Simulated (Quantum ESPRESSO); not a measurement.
# FeAgO2: energy against a fixed spin moment, part 2 of 2

Wanted: E(M) for FeAgO2 from a parallel start.

Quantum ESPRESSO 7.5; LDA; plane waves with GBRV 1.5 LDA potentials, no spin-orbit coupling.

So far, absolute magnetization (μB): step 2 (No moment imposed) 3.77; step 4 (Kohn–Sham states 35, tot magnetization 0.848, fixed moment …) 0.973.

## Step 5: Moment fixed at 1.696 μB

Input file pw.in:

```
&CONTROL
  calculation = 'scf'
  prefix = 'pwscf'
  outdir = './tmp'
  pseudo_dir = './pseudo'
  disk_io = 'nowf'
/
&SYSTEM
  ibrav = 0
  nat = 4
  ntyp = 3
  ecutwfc = 40
  ecutrho = 280
  nbnd = 36
  occupations = 'smearing'
  smearing = 'fd'
  degauss = 0.00999582
  nspin = 2
  starting_magnetization(1) = 0.106
  starting_magnetization(2) = 0
  starting_magnetization(3) = 0
  tot_magnetization = 1.696
/
&ELECTRONS
  conv_thr = 8d-09
  electron_maxstep = 150
  mixing_beta = 0.3
/
ATOMIC_SPECIES
Fe     55.8450 fe_lda_v1.5.uspp.F.UPF
Ag    107.8682 ag_lda_v1.4.uspp.F.UPF
O      15.9990 o_lda_v1.2.uspp.F.UPF
CELL_PARAMETERS bohr
   2.8715333327    1.6578805425   11.7100028857
  -2.8715333327    1.6578805425   11.7100028857
   0.0000000000   -3.3157610852   11.7100028857
ATOMIC_POSITIONS crystal
Fe      0.5000000000    0.5000000000    0.5000000000
Ag      0.0000000000    0.0000000000    0.0000000000
O       0.1112000000    0.1112000000    0.1112000000
O       0.8888000000    0.8888000000    0.8888000000
K_POINTS automatic
8 8 8 0 0 0
```

Command:

```sh
OMP_NUM_THREADS=1 mpirun -n 2 pw.x -nk 2 -in pw.in > pw.out
```

What it wrote:

```text
     [... lines left out ...]
Program PWSCF v.7.5 starts
     [... lines left out ...]
     number of atoms/cell      =            4
     [... lines left out ...]
     number of electrons       =        47.00 (up:  24.35, down:  22.65)
     number of Kohn-Sham states=           36
     kinetic-energy cutoff     =      40.0000  Ry
     charge density cutoff     =     280.0000  Ry
     scf convergence threshold =      8.0E-09
     [... lines left out ...]
     12 Sym. Ops., with inversion, found
     [... lines left out ...]
     number of k points=    65  Fermi-Dirac smearing, width (Ry)=  0.0100
     [... lines left out ...]
     iteration # 16     ecut=    40.00 Ry     beta= 0.30
     [... lines left out ...]
     Magnetic moment per site  (integrated on atomic sphere of radius R)
     atom   1 (R=0.130)  charge= 13.2472  magn=  1.5756
     atom   2 (R=0.132)  charge= 15.3240  magn= -0.0066
     atom   3 (R=0.130)  charge=  5.4613  magn= -0.0139
     atom   4 (R=0.130)  charge=  5.4613  magn= -0.0139
     [... lines left out ...]
     the spin up/dw Fermi energies are    11.5557   11.5807 ev
!    total energy              =    -610.51280561 Ry
     estimated scf accuracy    <          6.1E-09 Ry
     smearing contrib. (-TS)   =      -0.01913354 Ry
     [... lines left out ...]
     total magnetization       =     1.70 Bohr mag/cell
     absolute magnetization    =     1.79 Bohr mag/cell
     convergence has been achieved in  16 iterations
```

Elapsed: 6.4 min, on 2 MPI ranks of Intel Xeon Platinum 8259CL at 2.50GHz (Skylake/Cascade Lake), shared host; peak memory 0.35 GiB; 13 min of CPU time.

This step gave:

| Quantity | Value |
| --- | --- |
| magnetization | 1.696 μB |
| absolute magnetization | 1.793 μB |
| half the difference of the two Fermi energies | -12.5 meV |
| largest moment | 1.576 μB |

## Step 6: Moment fixed at 5.087 μB

Changes to pw.in since step 5:

```diff
@@ -13,3 +13,3 @@
   ecutrho = 280
-  nbnd = 36
+  nbnd = 37
   occupations = 'smearing'
@@ -18,6 +18,6 @@
   nspin = 2
-  starting_magnetization(1) = 0.106
+  starting_magnetization(1) = 0.3179
   starting_magnetization(2) = 0
   starting_magnetization(3) = 0
-  tot_magnetization = 1.696
+  tot_magnetization = 5.087
 /
```

What it wrote:

```text
     [... lines left out ...]
Program PWSCF v.7.5 starts
     [... lines left out ...]
     number of atoms/cell      =            4
     [... lines left out ...]
     number of electrons       =        47.00 (up:  26.04, down:  20.96)
     number of Kohn-Sham states=           37
     kinetic-energy cutoff     =      40.0000  Ry
     charge density cutoff     =     280.0000  Ry
     scf convergence threshold =      8.0E-09
     [... lines left out ...]
     12 Sym. Ops., with inversion, found
     [... lines left out ...]
     number of k points=    65  Fermi-Dirac smearing, width (Ry)=  0.0100
     [... lines left out ...]
     iteration # 11     ecut=    40.00 Ry     beta= 0.30
     [... lines left out ...]
[key lines of the parts left out:]
total energy              =    -610.49736173 Ry
total magnetization       =     5.09 Bohr mag/cell
```

Wall time 6.2 min (2 MPI ranks); peak memory 0.42 GiB.

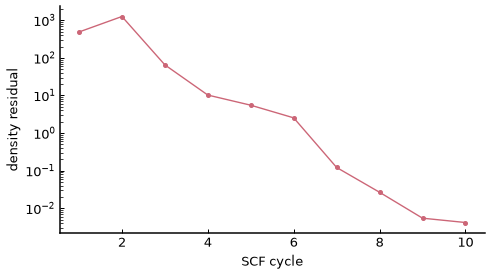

Residual by cycle in this run.

The run was cut off at its time limit.

After 10 cycles the residual stands at 0.0042.

## Step 7: All moments

The runs not shown differ in the target, the start and the number of states alone. The point at 3.77 μB is the free run, entered with slope zero.

Table of energy over the lowest by total spin moment:

```csv
total spin moment (μB a cell),energy over the lowest (meV a cell)
0.00,208
0.85,117
1.70,56.7
2.54,37.6
3.39,5.78
3.77,0
4.24,13.8
```

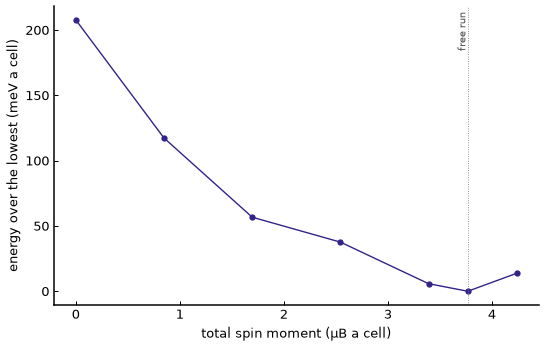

Energy over the lowest against total spin moment.

Table of dE/dM by total spin moment:

```csv
total spin moment (μB a cell),dE/dM (meV/μB)
0.00,-0.0199
0.85,-177
1.70,-12.5
2.54,-36.4
3.39,-27.8
3.77,0
4.24,65.9
```

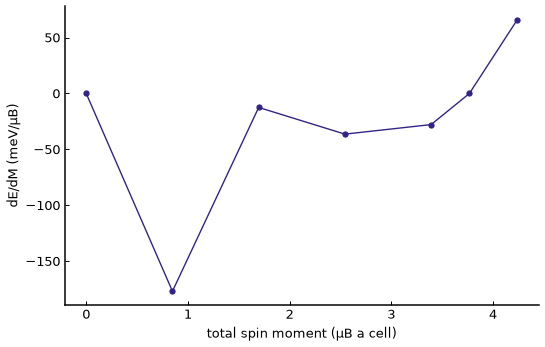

dE/dM, plotted against total spin moment.

The largest site moment by total spin moment:

```csv
total spin moment (μB a cell),largest site moment (μB)
0.00,5.6e-5
0.85,0.826
1.70,1.58
2.54,2.27
3.39,2.88
3.77,3.12
4.24,3.39
```

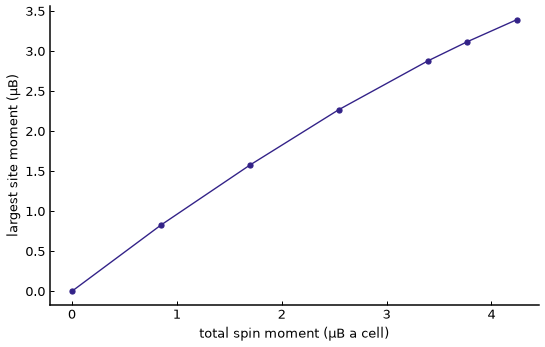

Largest site moment against total spin moment.

## Step 8: Summary of results

| Item | Value |
| --- | --- |
| moment of the free run | 3.77 μB a cell |
| energy at zero total moment | 208 meV a cell over the lowest |
| ΔE/ΔM² from the lowest point to 4.24 and to 3.39 μB | 62 and 41 meV/μB² |

In words: At zero total moment the site moments vanish, so the 208 meV a cell is the energy of forming them. The points show one minimum alone. No converged point was had at 5.087 μB. The cell holds one seeded atom, so opposed orders, which may lie lower, cannot form in it. Energies are free energies at an electronic temperature of 1580 K, which lowers moments and differences where the moments are itinerant. No Hubbard term acts here. In such compounds local and semilocal functionals without one often delocalise the d electrons, and can shrink or lose moments and miss the size, sign and order of the couplings. The smearing term is large for its width, so states at the Fermi level are partly filled: at this level the cell is a metal or has a gap of a few widths at most.

[Logs and program files are shortened in this print: banners, set-up blocks, solver, clock and traceback lines can be left out without a mark of their own.]

[Logs are printed without paths, hosts, clocks, repeated set-up lines and the standing remarks that a program may print on its own settings, such as how far it seeks lower states.]

[Hosts, paths, dates, database ids (printed as entryN), source tags and the programs' standing remarks are cut or masked in the printed files.]

[Where a cell is said to come from a database of computed structures, the database is the Materials Project.]
